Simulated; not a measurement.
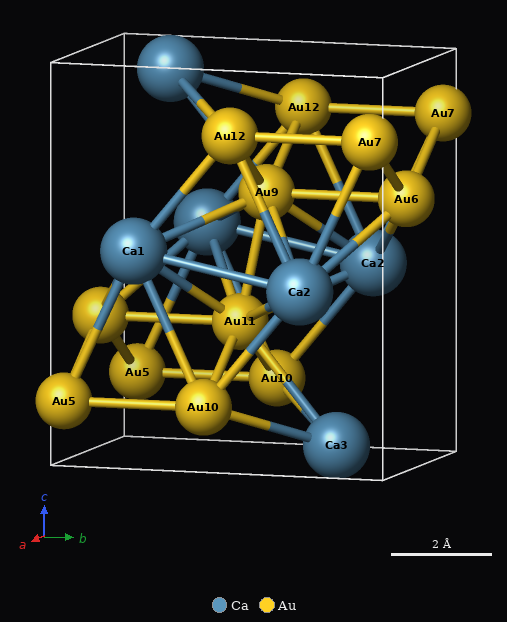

The structure (ball-and-stick view of the cell of the calculation, seen slightly off an axis; atoms are numbered from 1 in the order of the input). An atom can appear more than once, as a periodic image. Near neighbours in the periodic cell (some may lie outside the picture): Ca has 12 Au at 3.18 to 3.45 Å and 2 Ca at 3.60 Å; Au has 4 Au at 2.71 to 2.97 Å and 6 Ca at 3.18 to 3.45 Å.

# CaAu2: single-point calculation

- system: CaAu2 (12 atoms in the cell)
- method: DFT r2SCAN, scalar-relativistic, plane waves, PAW, no spin polarisation

The structure derives from an entry of the Crystallography Open Database. It belongs to a series of runs on one base structure; here: the same crystal in its conventional cell. Figures and captions count atoms from 1; the log counts them from 0 in places.

Output:
```
Engine: dft, aarch64-unknown-linux-gnu
Pseudopotentials: kind: paw
Pseudopotential: Ca, paw, valence charge 10, recommended cutoff 500 eV (meta_gga), Ca.paw
Pseudopotential: Au, paw, valence charge 19, recommended cutoff 500 eV (meta_gga), Au.paw
Functional definition: r2SCAN
  parameter k0 = 0.174
  parameter k1 = 0.065
  parameter a1 = 4.9479
  exchange = r2scan_x(k0 = k0, k1 = k1, a1 = a1)
  correlation = r2scan_c
Crystal: 12 atoms, lattice volume = 268.267 Å³
Basis set: ecut = 500 eV, 6825 PW (Γ), exchange–correlation on 144×216×240 points (64 copies of the dense FFT grid, shifted against one another)
Bands: 116, of which v1, the nominal top of the filled ones, is band 96 counted from 1 (95 counted from 0)
Symmetry: 16 space group operations
Space group: Imma (ITA 74), of the structure as read, at distance tolerance 6.4e-5 Å
k-points: 80 of 288
Non-local potential: Ca, projectors of the file, l = 0: 3, l = 1: 2, l = 2: 2
Non-local potential: Au, projectors of the file, l = 0: 3, l = 1: 2, l = 2: 2, l = 3: 1
PAW form: soft (Blöchl's): semilocal exchange-correlation on the pseudo side does not see the compensation charge
PAW frozen core: Ca, regenerated for the run's functional (the file was generated under x = pbe(κ = 0.804, μ = 0.2195149727645171), c = pbe(β = 0.06672455060314922))
PAW frozen core: Au, regenerated for the run's functional (the file was generated under x = pbe(κ = 0.804, μ = 0.2195149727645171), c = pbe(β = 0.06672455060314922))
PAW one-centre angular grid: Ca, 302 points (default); XC on 160 Gauss nodes
PAW one-centre angular grid: Au, 590 points (default); XC on 160 Gauss nodes
Initial density: superposition of atomic densities (neutral atoms: chi_scale 0, normalization atom), corrected by the library's trained network
Initial wavefunctions: pseudopotential atomic-orbital guess
Functional: x = r2scan, c = r2scan; τ floored in thin density (d = 2e-4 eV/Å³)
SCF iter   1: F=—  HF=-112603.852019 eV  |F-HF|=—  |Δ(HF+E_count)|=         —  Δρ=1.22e-2  dr2=6.40e-1  dr2_τ=1.13e-1  ethr=1.77e-3  ⟨swp⟩=8.5  Hψ=40573  notcnv=0  defer=208
preconditioner: auto → Kerker (q_TF=auto, 2.580 Å⁻¹)  [metal: Δε(μ)=0.028 eV  Ē_g=11.366 eV  σ=0.100 eV  W_gap=0.16  n_scr=72 (ndim 8)  ℏωp=24.8 eV  f_vac=0.000  D(μ)=2.88/eV (n_scr^D=10)]
SCF iter   2: F=—  HF=-112603.950438 eV  |F-HF|=—  |Δ(HF+E_count)|=   9.84e-2  Δρ=4.96e-3  dr2=1.41e-1  dr2_τ=1.03e-2  ethr=3.33e-4  ⟨swp⟩=2.2  Hψ=14538  notcnv=0  defer=1058
SCF iter   3: F=—  HF=-112603.929399 eV  |F-HF|=—  |Δ(HF+E_count)|=   2.10e-2  Δρ=2.04e-3  dr2=2.47e-2  dr2_τ=7.43e-4  ethr=7.32e-5  ⟨swp⟩=2.0  Hψ=12430  notcnv=0  defer=1058
SCF iter   4: F=—  HF=-112603.925602 eV  |F-HF|=—  |Δ(HF+E_count)|=   3.80e-3  Δρ=7.02e-4  dr2=1.88e-3  dr2_τ=6.20e-5  ethr=1.29e-5  ⟨swp⟩=2.0  Hψ=12060  notcnv=0  defer=1058
SCF iter   5: F=—  HF=-112603.925590 eV  |F-HF|=—  |Δ(HF+E_count)|=   1.24e-5  Δρ=2.26e-4  dr2=1.54e-4  dr2_τ=1.18e-5  ethr=9.79e-7  ⟨swp⟩=2.0  Hψ=13035  notcnv=0  defer=1058
SCF iter   6: F=—  HF=-112603.925551 eV  |F-HF|=—  |Δ(HF+E_count)|=   3.92e-5  Δρ=5.37e-5  dr2=1.17e-5  dr2_τ=4.43e-7  ethr=8.04e-8  ⟨swp⟩=2.0  Hψ=12080  notcnv=0  defer=1058
SCF iter   7: F=—  HF=-112603.925845 eV  |F-HF|=—  |Δ(HF+E_count)|=   2.94e-4  Δρ=2.05e-5  dr2=2.62e-6  dr2_τ=6.42e-8  ethr=6.07e-9  ⟨swp⟩=2.0  Hψ=12940  notcnv=0  defer=1058
SCF iter   8: F=—  HF=-112603.925846 eV  |F-HF|=—  |Δ(HF+E_count)|=   1.65e-7  Δρ=8.73e-6  dr2=3.72e-7  dr2_τ=2.00e-8  ethr=1.36e-9  ⟨swp⟩=2.0  Hψ=12041  notcnv=0  defer=1058
SCF iter   9: F=-112603.925846 eV  HF=-112603.925846 eV  |F-HF|=1.07e-8  |Δ(HF+E_count)|=   6.00e-9  Δρ=1.81e-6  dr2=2.49e-8  dr2_τ=1.18e-9  ethr=5.21e-11  ⟨swp⟩=11.3  Hψ=44926  notcnv=0
SCF 1 converged in 9 iterations: F = -112603.925846 eV  dr2 = 2.49e-8
  greatest PAW one-centre occupation: 1.003 electrons in one spin orbital (limit 2), on the Au atom at site 11 (counted from 0), in its partial waves of l = 0
```

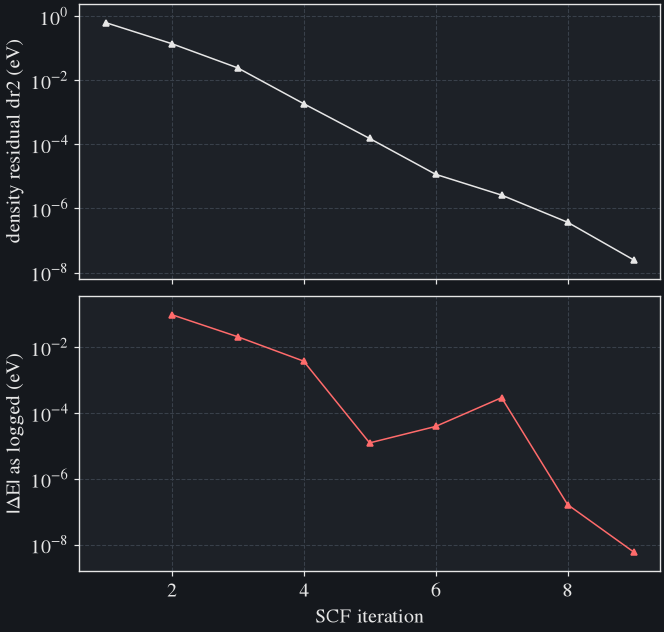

Convergence of the self-consistent field: density residual dr2 and size of the energy change against the SCF iteration. The residual falls at every step.

```
SCF converged after 9 iterations
Free energy (F): -112603.925846 eV
Harris-Foulkes:  -112603.925846 eV  (|F-HF|=1.07e-8)
Internal energy: -112603.911373 eV  (E = F + TS)
E sigma→0 (E₀):  -112603.918609 eV
Entropy (-TS):   -0.014472 eV (-1.206 meV/atom)
Fermi energy:    13.625318 eV
--- Per-component energies (eV) ---
  E_band       = -3244.495823
  E_kinetic    = 5959.375515
  E_local      = -21971.955340  (includes V_loc(G=0)·N_el)
  E_nonlocal   = 842.439015
  E_hartree    = 9096.965564
  E_xc         = -2297.428617
  E_vxc        = -3244.114653  (∫ρ·V_xc dr)
  E_paw        = -81299.132027  (= ΣΔE_a)
  E_vpaw       = -3243.695601  (= ΣTr[D̂ρ^β])
  E_aug_tail   = 0.005696  (compensation charges beyond the density's cutoff)
  E_vtau       = 219.506212  (kinetic-family band-sum trace: ∫τ·v_τ [+ j·A + Jᵃ·Aᵃ] dr)
  E_ewald      = -22931.887928
  E_core_change = -2.293251  (= ΣΔE_core)
  E_smearing   = -0.014472  (= −TS)
  E_closure    = 0.000000  (closes the sum)
  Σ components = -112603.925846   (vs F -112603.925846, Δ=0.00e0)
--- Forces (eV/Å), atoms counted from 1 ---
  atom   1  Ca     0.00000000    -0.00000000    -0.00078203
  atom   2  Ca     0.00000000    -0.00000000     0.00078203
  atom   3  Ca     0.00000000    -0.00000000    -0.00078203
  atom   4  Ca     0.00000000    -0.00000000     0.00078203
  atom   5  Au     0.00000000     0.00316891     0.01176393
  atom   6  Au     0.00000000    -0.00316891     0.01176393
  atom   7  Au     0.00000000    -0.00316891    -0.01176393
  atom   8  Au     0.00000000     0.00316891    -0.01176393
  atom   9  Au     0.00000000     0.00316891     0.01176393
  atom  10  Au     0.00000000    -0.00316891     0.01176393
  atom  11  Au     0.00000000    -0.00316891    -0.01176393
  atom  12  Au     0.00000000     0.00316891    -0.01176393
  max |Σ_I F_I| component: 3.04e-18 eV/Å
--- Stress (GPa, compression-positive) ---
       -0.190962       0.000000       0.000000
       -0.000000      -0.028342       0.000000
        0.000000       0.000000       0.266113
  P = ⅓ Tr σ = 0.0156 GPa (0.156 kbar)
--- Band table (eV; the first three rows and the last of 80) ---
  k-point 0: bands = ["-94.1694", "-94.1680", "-94.1636", "-94.1623", "-94.1589", "-94.1576", "-94.1532", "-94.1518", "-45.1144", "-45.1104", "-45.1103", "-45.1065", "-45.1026", "-45.0987", "-45.0598", "-45.0561", "-45.0265", "-45.0058", "-45.0019", "-44.9987", "-44.9835", "-44.9748", "-44.9644", "-44.9620", "-44.9515", "-44.9506", "-44.9473", "-44.9410", "-44.9386", "-44.9354", "-44.9292", "-44.9170", "-29.4973", "-29.4947", "-29.4837", "-29.4818", "-9.7398", "-9.7296", "-9.6480", "-9.6273", "-9.6165", "-9.6118", "-9.6067", "-9.5994", "-9.5994", "-9.5871", "-9.5701", "-9.5675", "5.5655", "6.8874", "7.3148", "7.3736", "7.6805", "7.7581", "7.7803", "7.8120", "7.9093", "7.9321", "8.0158", "8.0911", "8.1300", "8.2950", "8.3418", "8.5354", "8.5700", "8.5792", "8.6762", "8.7247", "8.8435", "8.8805", "8.9480", "9.0172", "9.0286", "9.0821", "9.1434", "9.1900", "9.2481", "9.5352", "9.5941", "9.6880", "9.8092", "9.8761", "9.9242", "10.1682", "10.4509", "10.6209", "10.6268", "10.6575", "10.7526", "10.8480", "10.9786", "11.0963", "11.9054", "11.9669", "12.1621", "14.2058", "14.5956", "14.6087", "14.6745", "15.0263", "15.1806", "15.9916", "16.1253", "16.9877", "17.1440", "17.2672", "17.3107", "17.3154", "17.6850", "17.8403", "17.8801", "18.1690", "18.2776", "18.3187", "18.3228", "18.3383"]
  k-point 1: bands = ["-94.1691", "-94.1677", "-94.1644", "-94.1630", "-94.1582", "-94.1568", "-94.1534", "-94.1521", "-45.1137", "-45.1097", "-45.1079", "-45.1041", "-45.1035", "-45.0995", "-45.0654", "-45.0617", "-45.0242", "-45.0081", "-44.9977", "-44.9965", "-44.9847", "-44.9703", "-44.9687", "-44.9582", "-44.9506", "-44.9497", "-44.9464", "-44.9405", "-44.9394", "-44.9361", "-44.9315", "-44.9189", "-29.4971", "-29.4949", "-29.4835", "-29.4819", "-9.7391", "-9.7303", "-9.6466", "-9.6286", "-9.6161", "-9.6111", "-9.6081", "-9.6002", "-9.5978", "-9.5877", "-9.5699", "-9.5676", "5.6411", "6.9237", "7.0631", "7.4753", "7.5546", "7.8072", "7.8176", "7.8597", "7.9294", "7.9354", "8.0191", "8.0868", "8.1121", "8.2369", "8.4359", "8.4522", "8.4593", "8.4638", "8.4667", "8.8457", "8.8533", "8.9085", "8.9599", "8.9969", "9.1467", "9.2116", "9.2505", "9.2794", "9.3055", "9.4617", "9.6060", "9.6514", "9.8000", "9.8469", "9.9805", "10.1907", "10.4349", "10.5332", "10.6105", "10.6451", "10.6627", "10.8354", "11.0982", "11.1414", "11.5644", "12.0942", "12.7666", "13.6944", "14.6551", "14.7492", "14.7685", "15.0186", "15.1645", "16.0128", "16.1308", "16.7812", "17.0017", "17.2828", "17.3525", "17.3630", "17.5881", "17.6837", "18.0591", "18.1012", "18.1890", "18.3113", "18.3406", "18.4154"]
  k-point 2: bands = ["-94.1684", "-94.1670", "-94.1658", "-94.1644", "-94.1567", "-94.1554", "-94.1542", "-94.1528", "-45.1116", "-45.1077", "-45.1058", "-45.1018", "-45.1010", "-45.0972", "-45.0776", "-45.0737", "-45.0202", "-45.0120", "-44.9929", "-44.9893", "-44.9868", "-44.9745", "-44.9600", "-44.9542", "-44.9498", "-44.9474", "-44.9442", "-44.9415", "-44.9382", "-44.9382", "-44.9375", "-44.9241", "-29.4967", "-29.4955", "-29.4831", "-29.4822", "-9.7372", "-9.7322", "-9.6427", "-9.6323", "-9.6149", "-9.6106", "-9.6090", "-9.6026", "-9.5948", "-9.5893", "-9.5694", "-9.5681", "5.8621", "6.6377", "7.0281", "7.3725", "7.6120", "7.8368", "7.8866", "7.9168", "7.9868", "8.0045", "8.0128", "8.0264", "8.0766", "8.2098", "8.2233", "8.2878", "8.3002", "8.3081", "8.5858", "8.7748", "8.8417", "8.9458", "9.0499", "9.1334", "9.1624", "9.2690", "9.3671", "9.3973", "9.5245", "9.5495", "9.6370", "9.6450", "9.7034", "9.7904", "10.1756", "10.2467", "10.2866", "10.3724", "10.3896", "10.5343", "10.6980", "10.8002", "11.1087", "11.2757", "11.5931", "12.5880", "12.9661", "13.6486", "14.0294", "14.7885", "14.9873", "15.1944", "15.7062", "15.8186", "16.0898", "16.1226", "16.4261", "16.9263", "17.4538", "17.5817", "17.6413", "17.8881", "17.9119", "17.9240", "18.3429", "18.3461", "18.4353", "18.6116"]
  k-point 79: bands = ["-94.1635", "-94.1635", "-94.1635", "-94.1635", "-94.1576", "-94.1576", "-94.1576", "-94.1576", "-45.1172", "-45.1172", "-45.1172", "-45.1172", "-45.0658", "-45.0658", "-45.0658", "-45.0658", "-44.9998", "-44.9998", "-44.9998", "-44.9998", "-44.9850", "-44.9850", "-44.9850", "-44.9850", "-44.9587", "-44.9587", "-44.9587", "-44.9587", "-44.9205", "-44.9205", "-44.9205", "-44.9205", "-29.4889", "-29.4889", "-29.4889", "-29.4889", "-9.6590", "-9.6590", "-9.6590", "-9.6590", "-9.6248", "-9.6248", "-9.6248", "-9.6248", "-9.6032", "-9.6032", "-9.6032", "-9.6032", "7.4744", "7.4744", "7.4744", "7.4744", "7.6856", "7.6856", "7.6856", "7.6856", "8.0080", "8.0080", "8.0080", "8.0080", "8.1679", "8.1679", "8.1679", "8.1679", "8.5528", "8.5528", "8.5528", "8.5528", "8.6889", "8.6889", "8.6889", "8.6889", "9.3000", "9.3000", "9.3000", "9.3000", "10.0668", "10.0668", "10.0668", "10.0668", "10.1702", "10.1702", "10.1702", "10.1702", "10.5229", "10.5229", "10.5229", "10.5229", "10.7555", "10.7555", "10.7555", "10.7555", "11.3877", "11.3877", "11.3877", "11.3877", "14.3749", "14.3749", "14.3749", "14.3749", "15.9707", "15.9707", "15.9707", "15.9707", "16.4763", "16.4763", "16.4763", "16.4763", "17.9263", "17.9264", "17.9264", "17.9264", "18.2247", "18.2247", "18.2247", "18.2247"]
```

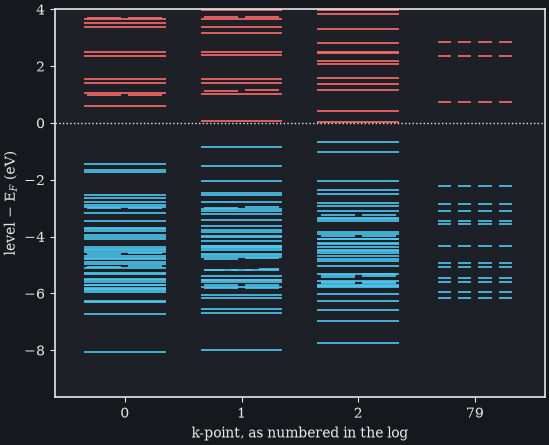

Kohn–Sham levels near the Fermi level (dotted) at the few k-points that the log prints; levels within 0.02 eV of each other stand side by side. The system is metallic on the full mesh.

This output came from the following input.

The input:
```yaml
crystal:
  lattice:
    - [4.6236947986, 0.0, 0.0]
    - [0.0, 7.0749679912, 0.0]
    - [0.0, 0.0, 8.2007547019]
  atoms:
    - { symbol: Ca, position: [0.0, 0.25, 0.5412988978] }
    - { symbol: Ca, position: [0.0, 0.75, 0.4587011022] }
    - { symbol: Ca, position: [0.5, 0.75, 0.0412988978] }
    - { symbol: Ca, position: [0.5, 0.25, 0.9587011022] }
    - { symbol: Au, position: [0.0, 0.0398770184, 0.1616747235] }
    - { symbol: Au, position: [0.5, 0.9601229816, 0.6616747235] }
    - { symbol: Au, position: [0.0, 0.9601229816, 0.8383252765] }
    - { symbol: Au, position: [0.5, 0.0398770184, 0.3383252765] }
    - { symbol: Au, position: [0.5, 0.5398770184, 0.6616747235] }
    - { symbol: Au, position: [0.0, 0.4601229816, 0.1616747235] }
    - { symbol: Au, position: [0.5, 0.4601229816, 0.3383252765] }
    - { symbol: Au, position: [0.0, 0.5398770184, 0.8383252765] }
basis:
  ecutwfc: 500
kpoints:
  mp_grid: { grid: [8, 6, 6] }
hamiltonian:
  xc: r2scan
scf:
  occupations: { method: gaussian, width: 0.1 }
output:
  forces: true
  stress: true
  eigenvalues: true
```

Run as:
```bash
dft run input.yaml --threads 1 --pin off --max-ram 2560MiB --backend cpu --events-out ev --progress --plain --runs-dir out
```

Key numbers:

| quantity | value |
| --- | --- |
| outcome | converged |
| space group (tolerance 0.01 Å) | Imma (74) |
| electrons treated | 192 |
| free energy | −112603.9258 eV |
| Fermi energy | 13.625 eV |
| gap on the k-point mesh | none (metallic) |
| pressure | 0.02 GPa |
| largest force (length of the vector) | 0.012 eV/Å |
| hardware | 1 thread of Arm Neoverse V1, 24 GiB of memory available, shared host |
| wall time | 5.2 min |
| peak memory | 2.2 GiB |

Remarks:

Spin–orbit coupling is left out, which matters for Au.
